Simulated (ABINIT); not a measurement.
A series of runs on BN (Qingsongite).

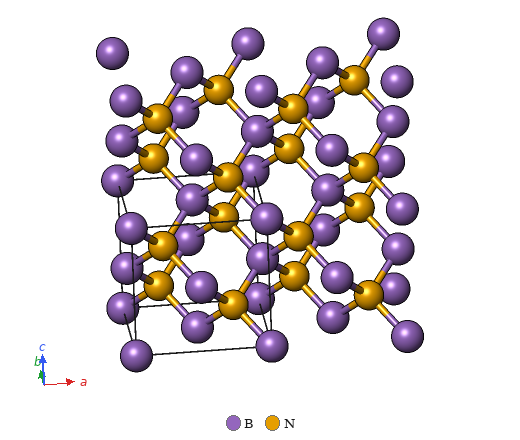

The structure (boron purple, nitrogen orange). Bonds to atoms that aren't drawn are left out. 2×1×2 conventional cells are drawn. Some periodic images of atoms are drawn too.

```xyz
2
Lattice="0.0000 1.8075 1.8075 1.8075 0.0000 1.8075 1.8075 1.8075 0.0000" Properties=species:S:1:pos:R:3 pbc="T T T"
B     0.0000    0.0000    0.0000
N     0.9037    0.9038    0.9037
```

The cell and positions come from the Crystallography Open Database and are kept as given unless a step says otherwise.

G0W0 on PBE (8×8×8 mesh, Godby-Needs plasmon pole), bands and screening cutoff raised together. Program: ABINIT 10.8.3.

```csv
run,1000 / bands,G0W0 gap (eV)
"303 bands, screening to 598.7 eV",3.3,6.157
"143 bands, screening to 359.2 eV",6.993,6.098
"94 bands, screening to 269.4 eV",10.64,6.041
"63 bands, screening to 203.5 eV",15.87,5.958
"41 bands, screening to 149.7 eV",24.39,5.910
```

Fit the values against 1000 / bands by a straight line and predict the withheld run, 210 bands, screening to 466.9 eV (1000 / bands = 4.762). How good is the prediction?

Least squares: the means are x = 12.24 and y = 6.033 eV; Σ(x − x̄)(y − ȳ) = -3.229 and Σ(x − x̄)² = 270.8, so the slope is -0.01192.

G0W0: 6.179 −0.01192 x eV, with an r.m.s. residual of 0.020 eV. It predicts 6.122 eV; the run gave 6.135 eV, a miss of +0.013 eV, 5 % of the range of the series. The prediction is good.

With all rows in place the slope between neighbours lies between -0.01658 and -0.005636, so the series is no line and its intercept is not to be trusted; the two rows nearest to it give 6.207 eV.

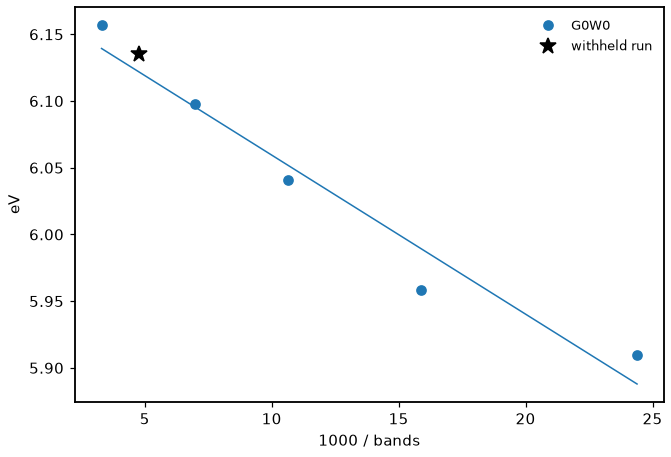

The fit and the withheld run.

Limits: not at the basis limit.

Wall times in the study that this comes from, which may hold more runs than are used here (ABINIT, PBE, BN, 2 atoms, cutoff 36 Ha), all on 4 MPI ranks of Arm Neoverse V1, shared host:

| run | k-mesh | bands | screening cutoff | frequencies | wall time |
| --- | --- | --- | --- | --- | --- |
| SCF | 10×10×10 | – | – | – | 5.1 s |
| states at fixed density | 8×8×8 | 311 | – | – | 9.7 s |
| screening | 8×8×8 | 41 | 5.5 Ha | plasmon pole | 32 s |
| G0W0 self-energy | 8×8×8 | 41 | 5.5 Ha | plasmon pole | 4.3 s |
| screening | 8×8×8 | 63 | 7.5 Ha | plasmon pole | 38 s |
| G0W0 self-energy | 8×8×8 | 63 | 7.5 Ha | plasmon pole | 5.3 s |
| screening | 8×8×8 | 94 | 9.9 Ha | plasmon pole | 71 s |
| G0W0 self-energy | 8×8×8 | 94 | 9.9 Ha | plasmon pole | 14 s |
| screening | 8×8×8 | 143 | 13.2 Ha | plasmon pole | 4.6 min |
| G0W0 self-energy | 8×8×8 | 143 | 13.2 Ha | plasmon pole | 43 s |
| screening | 8×8×8 | 210 | 17.2 Ha | plasmon pole | 9.6 min |
| G0W0 self-energy | 8×8×8 | 210 | 17.2 Ha | plasmon pole | 2.5 min |
| screening | 8×8×8 | 303 | 22 Ha | plasmon pole | 20 min |
| G0W0 self-energy | 8×8×8 | 303 | 22 Ha | plasmon pole | 7.3 min |

Each time is that of one step. Some steps read the files of earlier runs, which need not all be listed here.

[Paths, hosts, dates, memory and timing lines, banners, echoed tables and standing remarks are left out of the program output.]

[Logs are printed without paths, hosts, clocks, repeated set-up lines and the standing remarks that a program may print on its own settings, such as how far it seeks lower states.]

[Runs of the session that timed out or met a known fault of the program may be left out.]

[Hosts, paths, dates, database ids (printed as entryN), source tags and the programs' standing remarks are cut or masked in the printed files.]

[G0W0 gaps are taken among the corrected bands and points alone; a level outside them can change the order at an edge.]

[Where the unnamed code stands beside ABINIT at settings called matched, ABINIT's density can come from a denser mesh and the files from another edition; pairs whose starting gaps differed by over 0.03 eV were left out, so agreement reads better than it is.]
